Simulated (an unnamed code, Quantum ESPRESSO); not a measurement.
# LiBr (Fm-3m): the LO frequency by hand

Aim: work out the LO frequency and the static dielectric constant of LiBr (Fm-3m) from one linear-response run, then check them.

Method: DFT LDA, scalar-relativistic, plane waves, PseudoDojo norm-conserving pseudopotentials, in Quantum ESPRESSO 8.0 development, patched.

## Step 1: The relaxed structure

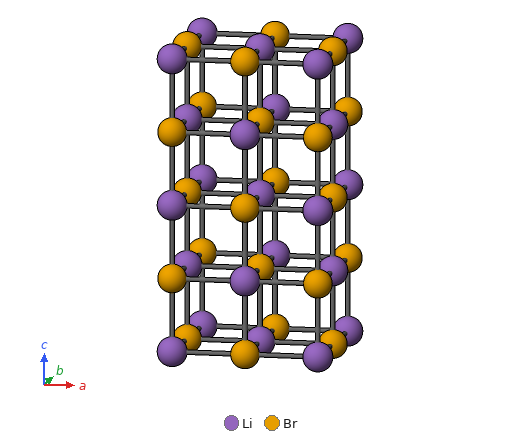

Start, viewed slightly off an axis; lithium purple, bromine orange. 1×1×2 cells are drawn. This picture shows the conventional cell, with its axes. Some periodic images of atoms are drawn too.

As a file:

```
Li Br
1.0
    -2.65505    0.00000    2.65505
     0.00000    2.65505    2.65505
    -2.65505    2.65505    0.00000
Li Br
1 1
Direct
  0.00000 0.00000 0.00000
  0.50000 0.50000 0.50000
```

This is the cell after its relaxation at this level of theory, not the database cell from which that began.

## Step 2: What the response run gave

A linear-response run on the relaxed cell, with the response to an electric field; only its zone-centre results are used. Cutoff 74 Ry, k mesh 8×8×8.

The log of the run:

```text
[banners, grids, parts of the stress and lines that vanish by symmetry left out]
Program PHONON v.8.0dev
     Dynamical matrices for q-points given in input
     (   1q-points):
[...]
Exchange-correlation= PW
                           (   1   4   0   0   0   0   0)
[...]
kinetic-energy cut-off    =      74.0000  Ry
     charge density cut-off    =     296.0000  Ry
     convergence threshold     =      1.0E-18
[...]
Exchange-correlation= PW
                           (   1   4   0   0   0   0   0)
[...]
q = (   0.0000000   0.0000000   0.0000000 )
     49 Sym.Ops. (with q -> -q+G )
     G cutoff =  754.9767  (  21595 G-vectors)     FFT grid: ( 40, 40, 40)
     number of k points=    29
[...]
Mode symmetry, O_h (m-3m)  point group:
[...]
Dielectric constant
[...]
End of electric fields calculation
          Dielectric constant in cartesian axis
          (       3.695229443       0.000000000       0.000000000 )
          (       0.000000000       3.695229443      -0.000000000 )
          (       0.000000000      -0.000000000       3.695229443 )
          Effective charges (d Force / dE) in cartesian axis without acoustic sum rule applied (asr)
           atom    1  Li    Mean Z*:        1.21388
      Ex  (        1.21388        0.00000        0.00000 )
      Ey  (        0.00000        1.21388       -0.00000 )
      Ez  (        0.00000        0.00000        1.21388 )
           atom    2  Br    Mean Z*:       -1.21499
      Ex  (       -1.21499       -0.00000        0.00000 )
      Ey  (       -0.00000       -1.21499       -0.00000 )
      Ez  (        0.00000       -0.00000       -1.21499 )
          Effective charges Sum: Mean:       -0.00111
[...]
Effective charges (d Force / dE) in cartesian axis with asr applied:
           atom    1  Li    Mean Z*:        1.21444
[...]
atom    2  Br    Mean Z*:       -1.21444
[...]
Dielectric constant from finite-differences
          (       3.695223347      -0.000000000      -0.000000000 )
          (      -0.000000000       3.695223347       0.000000000 )
          (      -0.000000000       0.000000000       3.695223347 )
[...]
(       0.000000000      -0.000000000      -0.000000000 )
          (       0.000000000      -0.000000000       0.000000000 )
          (      -0.000000000      -0.000000000      -0.000000000 )
          (      -0.000000000       0.000000000       0.000000000 )
          (      -0.000000000       0.000000000      -0.000000000 )
          (      -0.000000000      -0.000000000      -0.000000000 )
          (       0.000000000      -0.000000000       0.000000000 )
          (       0.000000000      -0.000000000       0.000000000 )
[...]
(      -0.000000000      -0.000000000      -0.000000000 )
          (      -0.000000000      -0.000000000      -0.000000000 )
          (       0.000000000      -0.000000000       0.000000000 )
          (       0.000000000      -0.000000000       0.000000000 )
          (       0.000000000       0.000000000       0.000000000 )
[...]
Representation #   1 modes #   1   2   3
[...]
End of self-consistent calculation
     Convergence has been achieved
     Representation #   2 modes #   4   5   6
[...]
End of self-consistent calculation
     Convergence has been achieved
[...]
Dielectric constant in cartesian axis
          (       3.695229443       0.000000000       0.000000000 )
          (       0.000000000       3.695229443      -0.000000000 )
          (       0.000000000      -0.000000000       3.695229443 )
          Effective charges (d Force / dE) in cartesian axis without acoustic sum rule applied (asr)
           atom    1  Li    Mean Z*:        1.21388
      Ex  (        1.21388        0.00000        0.00000 )
      Ey  (        0.00000        1.21388       -0.00000 )
      Ez  (        0.00000        0.00000        1.21388 )
           atom    2  Br    Mean Z*:       -1.21499
      Ex  (       -1.21499       -0.00000        0.00000 )
      Ey  (       -0.00000       -1.21499       -0.00000 )
      Ez  (        0.00000       -0.00000       -1.21499 )
          Effective charges Sum: Mean:       -0.00111
[...]
Effective charges (d Force / dE) in cartesian axis with asr applied:
           atom    1  Li    Mean Z*:        1.21444
[...]
atom    2  Br    Mean Z*:       -1.21444
[...]
q = (    0.000000000   0.000000000   0.000000000 )
[...]
freq (    1) =      -0.007670 [THz] =      -0.255832 [cm-1]
     freq (    2) =      -0.007670 [THz] =      -0.255832 [cm-1]
     freq (    3) =      -0.007670 [THz] =      -0.255832 [cm-1]
     freq (    4) =       5.878646 [THz] =     196.090515 [cm-1]
     freq (    5) =       5.878646 [THz] =     196.090515 [cm-1]
     freq (    6) =       5.878646 [THz] =     196.090515 [cm-1]
[...]
Mode symmetry, O_h (m-3m)  point group:
     freq (   1-   3) =         -0.3  [cm-1]   --> T_1u G_15  G_4- I
     freq (   4-   6) =        196.1  [cm-1]   --> T_1u G_15  G_4- I

   JOB DONE.
```

```
                       quantity   value
             cell volume Ω (Å³)  37.432
                 mass of Li (u)   6.940
                 mass of Br (u)  79.904
     Born charge of Li, raw (e)   1.214
     Born charge of Br, raw (e)  -1.215
                             ε∞   3.695
ω(TO) after the sum rule (cm⁻¹)   196.1
```

## Step 3: The calculation

The charges must sum to zero over the cell; taking off their mean, -0.001 e, leaves Z* = 1.214 e on Li. In the polar mode Li moves against Br, so the reduced mass is μ = 6.94 × 79.90 / 86.84 = 6.385 u.

A longitudinal wave builds up a field that adds to the restoring force: ω(LO)² = ω(TO)² + 4π Z*² / (μ Ω ε∞), in Hartree atomic units. With μ = 11640 electron masses and Ω = 252.61 bohr³ the second term is 1.7058e-06 Ha², or 82169 cm⁻² (1 Ha = 219474.6 cm⁻¹).

So ω(LO) = √(38455 + 82169) = 347.3 cm⁻¹, and by the Lyddane-Sachs-Teller relation ε₀ = ε∞ (ω(LO)/ω(TO))² = 11.59.

## Step 4: Check against the program

The analysis program adds the same non-analytic term to the full matrix, here for q along (1 0 0).

The log of the run:

```text
[banner, memory and clock lines left out]
Program DYNMAT v.8.0dev

     Reading Dynamical Matrix from file g.dyn
     ...Force constants read
     ...epsilon and Z* read
     ...Raman cross sections read

     Polarizability (A^3 units)
     multiply by 0.526757 for Clausius-Mossotti correction (not under assume_isolated = 'mt')
         8.028449    0.000000    0.000000
         0.000000    8.028449   -0.000000
         0.000000   -0.000000    8.028449

     IR activities are in (D/A)^2/amu units

# mode   [cm-1]    [THz]      IR
    1     -0.00   -0.0000    0.0000
    2      0.00    0.0000    0.0000
    3      0.00    0.0000    0.0000
    4    196.10    5.8789    5.3288
    5    196.10    5.8789    5.3288
    6    347.31   10.4120    5.3288
```

ε₀ comes from the program's run without a direction of q.

```
    quantity  by hand  program
ω(LO) (cm⁻¹)    347.3    347.3
          ε₀    11.59    11.59
```

## Step 5: What came out

| Property | Result |
| --- | --- |
| TO mode | 196.1 cm⁻¹ |
| LO mode | 347.3 cm⁻¹ |
| static dielectric constant | 11.59 |

**Reading.** The LO mode of LiBr (Fm-3m) lies at 347 cm⁻¹, 151 cm⁻¹ above the TO mode; the formula meets the program within 0.1 cm⁻¹, as it must for a cubic crystal with one polar mode. ω(LO)² − ω(TO)² goes with Z*²/ε∞: an error of 5 % in ε∞ would move the LO mode by 5.7 cm⁻¹, and semilocal functionals tend to overestimate ε∞. These are harmonic values at zero temperature, at the volume of this functional, for the structure held cubic; stability elsewhere in the zone is no part of this calculation.

Wall times in the study that this comes from, which may hold more runs than are used here (LDA, LiBr, 2 atoms, k-mesh 8×8×8, cutoff 74 Ry), on shared hosts:

| program | run | hardware | runs | wall time |
| --- | --- | --- | --- | --- |
| Quantum ESPRESSO's pw.x | SCF | 2 MPI ranks of Intel Xeon Platinum 8488C (Sapphire Rapids) | 1 | 4.6 s |
| Quantum ESPRESSO's ph.x | phonons by linear response | 2 MPI ranks of Intel Xeon Platinum 8488C (Sapphire Rapids) | 1 | 2.9 min |
| Quantum ESPRESSO's dynmat.x | zone-centre modes, IR and Raman | 1 thread of Intel Xeon Platinum 8488C (Sapphire Rapids) | 2 | 0.64 to 0.67 s each |

Each time is that of one step. Some steps read the files of earlier runs, which need not all be listed here.

[Host names and launcher messages were left out of these logs when they were recorded.]

[Logs are printed without paths, hosts, clocks, repeated set-up lines and the standing remarks that a program may print on its own settings, such as how far it seeks lower states.]

[Hosts, paths, dates, database ids (printed as entryN), source tags and the programs' standing remarks are cut or masked in the printed files.]
